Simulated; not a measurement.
**AgCl: biaxial against axial strain**

The task, for AgCl: map the energy over biaxial and axial strain.

Computed with an electronic-structure code (DFT PBE, scalar-relativistic, plane waves, PAW, unless a step's input says otherwise).

**1. Starting point**

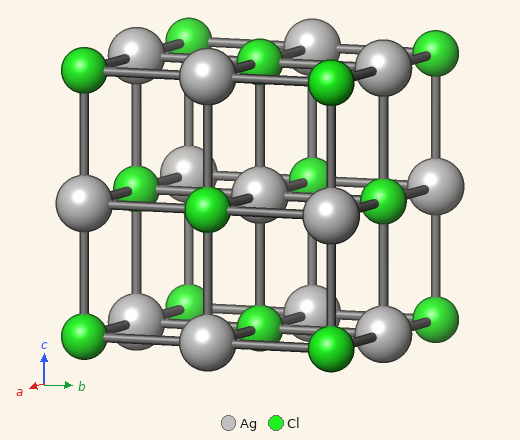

Start, viewed slightly off an axis; silver light grey, chlorine green. Atoms on the faces are drawn again on the opposite ones. The cell drawn here is the conventional one.

Coordinates:

```cif
data_structure
_symmetry_space_group_name_H-M 'P 1'
_symmetry_Int_Tables_number 1
_cell_length_a 3.9218
_cell_length_b 3.9218
_cell_length_c 3.9218
_cell_angle_alpha 60.000
_cell_angle_beta 60.000
_cell_angle_gamma 60.000
_cell_volume 42.65
loop_
_atom_site_label
_atom_site_type_symbol
_atom_site_fract_x
_atom_site_fract_y
_atom_site_fract_z
_atom_site_occupancy
Ag1 Ag 0.50000 0.50000 0.50000 1
Cl1 Cl 0.00000 0.00000 0.00000 1
```

The cell is taken as given, not relaxed at this level.

**2. Zero of energy**

Reference values: F = -8670.8912 eV; pressure 1.61 GPa; largest force 0.000 eV/Å; gap on the mesh 0.91 eV. It was computed beforehand with the settings of the runs below.

**3. Setting up biaxial against axial strain**

The cell is strained by p along both x and y and by q along z, with fractional coordinates fixed.

**4. p = -0.030, q = -0.030**

Contents of input.yaml:

```yaml
crystal:
  lattice:
    - [0.0, 2.6899555, 2.6899555]
    - [2.6899555, 0.0, 2.6899555]
    - [2.6899555, 2.6899555, 0.0]
  atoms:
    - { symbol: Ag, position: [0.5, 0.5, 0.5] }
    - { symbol: Cl, position: [0.0, 0.0, 0.0] }
basis:
  ecutwfc: 420
kpoints:
  mp_grid: { grid: [8, 8, 8] }
hamiltonian:
  xc: pbe
scf:
  occupations: { method: gaussian, width: 0.05 }
output:
  forces: true
  stress: true
  eigenvalues: true
```

Run with:

```console
$ dft run input.yaml --threads 1 --pin off --max-ram 2560MiB --backend cpu --events-out ev --progress --plain --runs-dir out
```

Standard output (excerpt; [...] marks lines left out):

```text
Warning: RAYON_NUM_THREADS=1 ignored (pool sized by the plan → 1); use --threads N
[...]
Pseudopotentials: kind: paw
Pseudopotential: Ag, paw, valence charge 19, recommended cutoff 420 eV (normal), Ag.paw
Pseudopotential: Cl, paw, valence charge 7, recommended cutoff 420 eV (normal), Cl.paw
Functional definition: PBE
[...]
Crystal: 2 atoms, lattice volume = 38.928 Å³
Basis set: ecut = 420 eV, 749 PW (Γ), exchange–correlation on 54×54×54 points (8 copies of the dense FFT grid, shifted against one another)
Bands: 17, of which v1, the nominal top of the filled ones, is band 13 counted from 1 (12 counted from 0)
Symmetry: 48 space group operations
Space group: Fm-3m (ITA 225), of the structure as read, at distance tolerance 3.4e-5 Å
[...]
SCF converged after 6 iterations
Free energy (F): -8670.792409 eV
[...]
E sigma→0 (E₀):  -8670.792409 eV
Fermi energy:    10.187608 eV
[...]
--- Forces (eV/Å), atoms counted from 1 ---
  atom   1  Ag     0.00000000    -0.00000000    -0.00000000
  atom   2  Cl    -0.00000000    -0.00000000     0.00000000
[...]
--- Stress (GPa, compression-positive) ---
        7.393163      -0.000000      -0.000000
        0.000000       7.393163      -0.000000
        0.000000      -0.000000       7.393163
  P = ⅓ Tr σ = 7.3932 GPa (73.932 kbar)
--- Band table (eV; the first three rows and the last of 29) ---
  k-point 0: bands = ["-80.2863", "-43.8241", "-43.8241", "-43.8241", "-6.0671", "6.8804", "6.8804", "6.8804", "6.9268", "6.9268", "7.0213", "7.0213", "7.0213", "10.6391", "20.3593", "20.3593", "20.3593"]
[...]
```

Run time: 1.1 s. Hardware: 1 thread of Arm Neoverse V2, shared host; peak memory 0.28 GiB.

**5. p = -0.030, q = 0.000**

Edit input.yaml of step 4 so:

```diff
@@ -2,4 +2,4 @@
   lattice:
-    - [0.0, 2.6899555, 2.6899555]
-    - [2.6899555, 0.0, 2.6899555]
+    - [0.0, 2.6899555, 2.77315]
+    - [2.6899555, 0.0, 2.77315]
     - [2.6899555, 2.6899555, 0.0]
```

Run with:

```console
$ dft run input.yaml --threads 1 --pin off --max-ram 2560MiB --backend cpu --events-out ev --progress --plain --runs-dir out
```

Standard output (excerpt; [...] marks lines left out):

```text
[...]
SCF converged after 6 iterations
Free energy (F): -8670.835819 eV
[...]
E sigma→0 (E₀):  -8670.835819 eV
Fermi energy:    9.682414 eV
[...]
--- Forces (eV/Å), atoms counted from 1 ---
  atom   1  Ag     0.00000000    -0.00000000     0.00000000
  atom   2  Cl     0.00000000     0.00000000     0.00000000
[...]
--- Stress (GPa, compression-positive) ---
        5.756738       0.000000      -0.000000
        0.000000       5.756738      -0.000000
       -0.000000      -0.000000       4.342690
  P = ⅓ Tr σ = 5.2854 GPa (52.854 kbar)
--- Band table (eV; the first three rows and the last of 59) ---
  k-point 0: bands = ["-80.7368", "-44.2747", "-44.2747", "-44.2727", "-6.4062", "6.4046", "6.4909", "6.4909", "6.5009", "6.5098", "6.5582", "6.5582", "6.6572", "10.0832", "19.7771", "19.8567", "19.8567"]
[...]
```

Wall time 1.7 s (1 thread of Arm Neoverse V2, shared host); peak memory 0.31 GiB.

**6. Point p = -0.030, q = 0.030**

Edit input.yaml of step 5 so:

```diff
@@ -2,4 +2,4 @@
   lattice:
-    - [0.0, 2.6899555, 2.77315]
-    - [2.6899555, 0.0, 2.77315]
+    - [0.0, 2.6899555, 2.8563445]
+    - [2.6899555, 0.0, 2.8563445]
     - [2.6899555, 2.6899555, 0.0]
```

Run with:

```console
$ dft run input.yaml --threads 1 --pin off --max-ram 2560MiB --backend cpu --events-out ev --progress --plain --runs-dir out
```

Standard output (excerpt; [...] marks lines left out):

```text
Warning: RAYON_NUM_THREADS=1 ignored (pool sized by the plan → 1); use --threads N
[...]
[... 4 set-up lines as earlier in the session ...]
[...]
Crystal: 2 atoms, lattice volume = 41.336 Å³
[...]
  atom   2  Cl    -0.00000000     0.00000000    -0.00000000
[...]
--- Stress (GPa, compression-positive) ---
        4.415614       0.000000       0.000000
        0.000000       4.415614       0.000000
        0.000000       0.000000       2.218115
  P = ⅓ Tr σ = 3.6831 GPa (36.831 kbar)
--- Band table (eV; the first three rows and the last of 59) ---
  k-point 0: bands = ["-81.1690", "-44.7057", "-44.7057", "-44.7053", "-6.7346", "5.9535", "6.0916", "6.1042", "6.1119", "6.1119", "6.1221", "6.1221", "6.3013", "9.5783", "19.2311", "19.4011", "19.4011"]
[...]
```

Run time: 1.8 s. Hardware: 1 thread of Arm Neoverse V2, shared host; peak memory 0.31 GiB.

**7. At p = 0.000, q = -0.030**

Edit input.yaml of step 6 so:

```diff
@@ -2,5 +2,5 @@
   lattice:
-    - [0.0, 2.6899555, 2.8563445]
-    - [2.6899555, 0.0, 2.8563445]
-    - [2.6899555, 2.6899555, 0.0]
+    - [0.0, 2.77315, 2.6899555]
+    - [2.77315, 0.0, 2.6899555]
+    - [2.77315, 2.77315, 0.0]
   atoms:
@@ -20 +20,5 @@
   eigenvalues: true
+  write_density: true
+  write_potential: true
+  elf: true
+  volumetric_format: npy
```

Run with:

```console
$ dft run input.yaml --threads 1 --pin off --max-ram 2560MiB --backend cpu --events-out ev --progress --plain --runs-dir out
```

Standard output (excerpt; [...] marks lines left out):

```text
[...]
SCF converged after 6 iterations
Free energy (F): -8670.869070 eV
[...]
E sigma→0 (E₀):  -8670.869070 eV
Fermi energy:    9.135584 eV
[...]
--- Forces (eV/Å), atoms counted from 1 ---
  atom   1  Ag     0.00000000    -0.00000000    -0.00000000
  atom   2  Cl    -0.00000000     0.00000000    -0.00000000
[...]
--- Stress (GPa, compression-positive) ---
        2.997074       0.000000       0.000000
        0.000000       2.997074       0.000000
        0.000000       0.000000       4.084834
  P = ⅓ Tr σ = 3.3597 GPa (33.597 kbar)
--- Band table (eV; the first three rows and the last of 59) ---
  k-point 0: bands = ["-81.1732", "-44.7124", "-44.7087", "-44.7087", "-6.7315", "6.0294", "6.0294", "6.0912", "6.1033", "6.1066", "6.1090", "6.2155", "6.2155", "9.5419", "19.2843", "19.2843", "19.3630"]
[...]
```

It took 2.2 s on 1 thread of Arm Neoverse V2, shared host; peak memory 0.32 GiB.

The maps below are laid out on this run's own conventional cell (a, b, c = 3.922, 3.922, 5.380 Å).

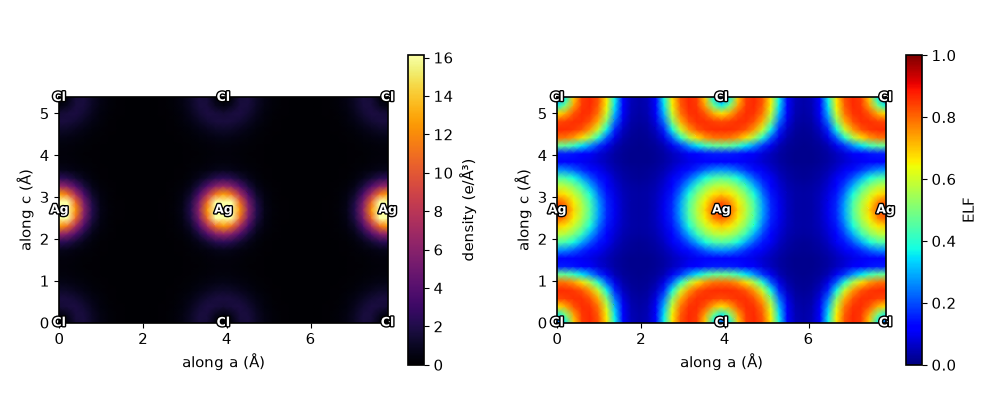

Density (left) and ELF (right) in a lattice plane of the grid's cell (edges 3.92 and 5.38 Å, at 0.000 of the third edge), which holds Ag and Cl. Only atoms in the plane are labelled; the density scale stops at 16.12 e/Å³. Both are smooth fields of the valence electrons: close to the nuclei they are not physical.

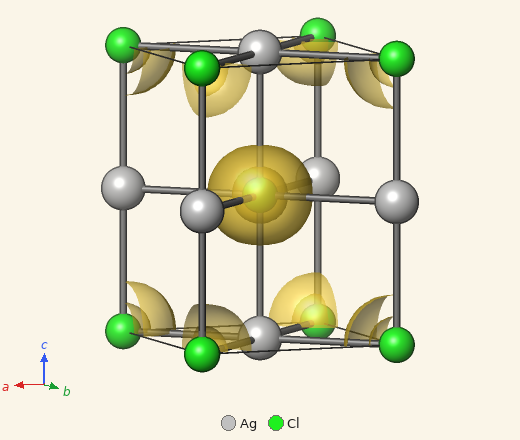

Surface of ELF = 0.81, drawn in one cell.

Outside the cores ELF peaks at 0.87 in the shell around Cl, 0.7 Å from Cl.

**8. At p = 0.000, q = 0.030**

Edit input.yaml of step 7 so:

```diff
@@ -2,4 +2,4 @@
   lattice:
-    - [0.0, 2.77315, 2.6899555]
-    - [2.77315, 0.0, 2.6899555]
+    - [0.0, 2.77315, 2.8563445]
+    - [2.77315, 0.0, 2.8563445]
     - [2.77315, 2.77315, 0.0]
@@ -20,5 +20 @@
   eigenvalues: true
-  write_density: true
-  write_potential: true
-  elf: true
-  volumetric_format: npy
```

Run with:

```console
$ dft run input.yaml --threads 1 --pin off --max-ram 2560MiB --backend cpu --events-out ev --progress --plain --runs-dir out
```

Standard output (excerpt; [...] marks lines left out):

```text
[...]
SCF converged after 6 iterations
Free energy (F): -8670.897019 eV
[...]
E sigma→0 (E₀):  -8670.897019 eV
Fermi energy:    8.120972 eV
[...]
--- Forces (eV/Å), atoms counted from 1 ---
  atom   1  Ag     0.00000000     0.00000000     0.00000000
  atom   2  Cl    -0.00000000    -0.00000000     0.00000000
[...]
--- Stress (GPa, compression-positive) ---
        0.478234       0.000000       0.000000
        0.000000       0.478234       0.000000
        0.000000      -0.000000      -0.036396
  P = ⅓ Tr σ = 0.3067 GPa (3.067 kbar)
--- Band table (eV; the first three rows and the last of 59) ---
  k-point 0: bands = ["-82.0018", "-45.5380", "-45.5379", "-45.5379", "-7.3456", "5.2364", "5.3028", "5.3028", "5.3162", "5.3220", "5.3791", "5.3791", "5.4706", "8.5367", "18.2722", "18.3616", "18.3616"]
[...]
```

Wall time 1.8 s (1 thread of Arm Neoverse V2, shared host); peak memory 0.32 GiB.

**9. At p = 0.030, q = -0.030**

Edit input.yaml of step 8 so:

```diff
@@ -2,5 +2,5 @@
   lattice:
-    - [0.0, 2.77315, 2.8563445]
-    - [2.77315, 0.0, 2.8563445]
-    - [2.77315, 2.77315, 0.0]
+    - [0.0, 2.8563445, 2.6899555]
+    - [2.8563445, 0.0, 2.6899555]
+    - [2.8563445, 2.8563445, 0.0]
   atoms:
```

Run with:

```console
$ dft run input.yaml --threads 1 --pin off --max-ram 2560MiB --backend cpu --events-out ev --progress --plain --runs-dir out
```

Standard output (excerpt; [...] marks lines left out):

```text
[...]
SCF converged after 6 iterations
Free energy (F): -8670.892405 eV
[...]
E sigma→0 (E₀):  -8670.892405 eV
Fermi energy:    8.185921 eV
[...]
--- Forces (eV/Å), atoms counted from 1 ---
  atom   1  Ag     0.00000000     0.00000000     0.00000000
  atom   2  Cl    -0.00000000     0.00000000     0.00000000
[...]
--- Stress (GPa, compression-positive) ---
        0.200614       0.000000       0.000000
        0.000000       0.200614       0.000000
        0.000000      -0.000000       1.327159
  P = ⅓ Tr σ = 0.5761 GPa (5.761 kbar)
--- Band table (eV; the first three rows and the last of 59) ---
  k-point 0: bands = ["-81.9997", "-45.5399", "-45.5335", "-45.5335", "-7.3500", "5.2377", "5.2377", "5.2668", "5.3070", "5.3293", "5.3719", "5.4829", "5.4829", "8.5723", "18.3097", "18.3097", "18.4758"]
[...]
```

Run time: 1.8 s. Hardware: 1 thread of Arm Neoverse V2, shared host; peak memory 0.32 GiB.

**10. At p = 0.030, q = 0.000**

Edit input.yaml of step 9 so:

```diff
@@ -2,4 +2,4 @@
   lattice:
-    - [0.0, 2.8563445, 2.6899555]
-    - [2.8563445, 0.0, 2.6899555]
+    - [0.0, 2.8563445, 2.77315]
+    - [2.8563445, 0.0, 2.77315]
     - [2.8563445, 2.8563445, 0.0]
```

Run with:

```console
$ dft run input.yaml --threads 1 --pin off --max-ram 2560MiB --backend cpu --events-out ev --progress --plain --runs-dir out
```

Standard output (excerpt; [...] marks lines left out):

```text
Warning: RAYON_NUM_THREADS=1 ignored (pool sized by the plan → 1); use --threads N
[...]
[... 4 set-up lines as earlier in the session ...]
[...]
Crystal: 2 atoms, lattice volume = 45.251 Å³
[...]
  atom   2  Cl    -0.00000000     0.00000000     0.00000000
[...]
--- Stress (GPa, compression-positive) ---
       -0.978731       0.000000       0.000000
        0.000000      -0.978731       0.000000
        0.000000       0.000000      -0.682322
  P = ⅓ Tr σ = -0.8799 GPa (-8.799 kbar)
--- Band table (eV; the first three rows and the last of 59) ---
  k-point 0: bands = ["-82.3963", "-45.9330", "-45.9318", "-45.9318", "-7.6358", "4.8895", "4.8895", "4.9431", "4.9505", "4.9507", "4.9834", "5.0835", "5.0835", "8.0713", "17.8421", "17.8421", "17.9303"]
[...]
```

Wall time 2.1 s (1 thread of Arm Neoverse V2, shared host); peak memory 0.32 GiB.

**11. At p = 0.030, q = 0.030**

Edit input.yaml of step 10 so:

```diff
@@ -2,4 +2,4 @@
   lattice:
-    - [0.0, 2.8563445, 2.77315]
-    - [2.8563445, 0.0, 2.77315]
+    - [0.0, 2.8563445, 2.8563445]
+    - [2.8563445, 0.0, 2.8563445]
     - [2.8563445, 2.8563445, 0.0]
```

Run with:

```console
$ dft run input.yaml --threads 1 --pin off --max-ram 2560MiB --backend cpu --events-out ev --progress --plain --runs-dir out
```

Standard output (excerpt; [...] marks lines left out):

```text
[...]
SCF converged after 6 iterations
Free energy (F): -8670.882930 eV
[...]
E sigma→0 (E₀):  -8670.882930 eV
Fermi energy:    7.146065 eV
[...]
--- Forces (eV/Å), atoms counted from 1 ---
  atom   1  Ag     0.00000000     0.00000000     0.00000000
  atom   2  Cl    -0.00000000     0.00000000     0.00000000
[...]
--- Stress (GPa, compression-positive) ---
       -1.949486       0.000000       0.000000
        0.000000      -1.949486      -0.000000
        0.000000       0.000000      -1.949486
  P = ⅓ Tr σ = -1.9495 GPa (-19.495 kbar)
--- Band table (eV; the first three rows and the last of 29) ---
  k-point 0: bands = ["-82.7789", "-46.3148", "-46.3148", "-46.3148", "-7.9139", "4.5490", "4.5490", "4.5490", "4.5855", "4.5855", "4.7064", "4.7064", "4.7064", "7.6180", "17.4189", "17.4189", "17.4189"]
[...]
```

Run time: 1.1 s. Hardware: 1 thread of Arm Neoverse V2, shared host; peak memory 0.29 GiB.

(Continued in part 2 of 3.)
